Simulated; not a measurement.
# Geometry relaxation of Si3C3O (part 1 of 4)

System: Si3C3O (slab, 7 atoms in the cell).
Method: DFT PBE, scalar-relativistic, plane waves, PAW, PAW set soft_1, spin-polarised.

The structure derives from an entry of the Crystallography Open Database. The input holds or restrains some coordinates. Figures and captions count atoms from 1; the log counts them from 0 in places.

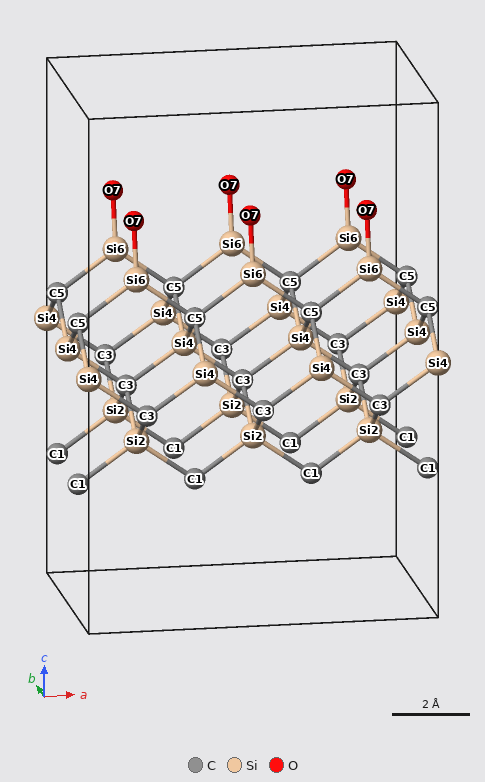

**Figure 1.** The structure as given in the input (ball-and-stick view of the 3 × 2 repeat of the cell, with the vacuum cut short, seen slightly off an axis; atoms are numbered from 1 in the order of the input).

### The input
```yaml
crystal:
  lattice:
    - [3.0967389913, 0.0, 0.0]
    - [0.0, 3.0967389913, 0.0]
    - [0.0, 0.0, 20.9699134748]
  atoms:
    - { symbol: C, position: [0.0, 0.5, 0.1907494757] }
    - { symbol: Si, position: [0.5, 0.5, 0.242960591] }
    - { symbol: C, position: [0.5, 0.0, 0.2951717063] }
    - { symbol: Si, position: [0.0, 0.0, 0.3461922366] }
    - { symbol: C, position: [0.0, 0.5, 0.3986724473] }
    - { symbol: Si, position: [0.5, 0.5, 0.4515952575] }
    - { symbol: O, position: [0.5, 0.625, 0.5226842981], spin: 2.0 }
basis:
  ecutwfc: 420
kpoints:
  mp_grid: { grid: [9, 9, 1] }
hamiltonian:
  xc: pbe
  pseudopotentials: { kind: paw, paw: { folder: soft_1 } }
scf:
  occupations: { method: gaussian, width: 0.05 }
output:
  forces: true
  eigenvalues: true
  populations: true
magnetization:
  spin_polarized: true
relax:
  adjacent_minimum: "off"
  f_tol: 0.025
  max_steps: 16
  constraints: [{ sites: [0, 1, 2, 3, 4, 5] }, { sites: [6], fix: xy }]
efield:
  axis: 3
  dipole_correction: true
  ramp_width: 0.04
```

Run on 1 thread of Arm Neoverse V2, 24 GiB of memory available, shared host.

Command:
```bash
dft run input.yaml --threads 1 --pin off --max-ram 3072MiB --backend cpu --events-out ev --progress --plain --runs-dir out
```

### The program's output
```
Engine: dft, aarch64-unknown-linux-gnu
Pseudopotentials: kind: paw
Pseudopotential: C, paw, valence charge 4, recommended cutoff 420 eV (normal), [file]
Pseudopotential: Si, paw, valence charge 4, recommended cutoff 420 eV (normal), [file]
Pseudopotential: O, paw, valence charge 6, recommended cutoff 420 eV (normal), [file]
Functional definition: PBE
  parameter kappa = 0.804
  parameter beta = 0.06672455060314922
  exchange = pbe_x(kappa = kappa, mu = beta*pi^2/3)
  correlation = pbe_c(beta = beta)
Crystal: 7 atoms, lattice volume = 201.097 Å³
Basis set: ecut = 420 eV, 3975 PW (Γ), exchange–correlation on 48×48×288 points (8 copies of the dense FFT grid, shifted against one another)
Bands: 23, of which v1, the nominal top of the filled ones, is band 15 counted from 1 (14 counted from 0)
Symmetry: 2 space group operations
k-points: 25 of 81 (time reversal used)
Non-local potential: C, projectors of the file, l = 0: 2, l = 1: 2, l = 2: 1
Non-local potential: Si, projectors of the file, l = 0: 2, l = 1: 2, l = 2: 1
Non-local potential: O, projectors of the file, l = 0: 2, l = 1: 2, l = 2: 1
PAW form: soft (Blöchl's): semilocal exchange-correlation on the pseudo side does not see the compensation charge
PAW one-centre angular grid: C, 110 points (default); XC on 64 Gauss nodes
PAW one-centre angular grid: Si, 110 points (default); XC on 64 Gauss nodes
PAW one-centre angular grid: O, 110 points (default); XC on 64 Gauss nodes
Initial density: superposition of atomic densities (neutral atoms: chi_scale 0, normalization atom)
Starting moments: Σ|m| = 2 μB on 1 of 7 sites
Initial wavefunctions: pseudopotential atomic-orbital guess
Functional: x = pbe(κ = 0.804, μ = 0.2195149727645171), c = pbe(β = 0.06672455060314922)
```
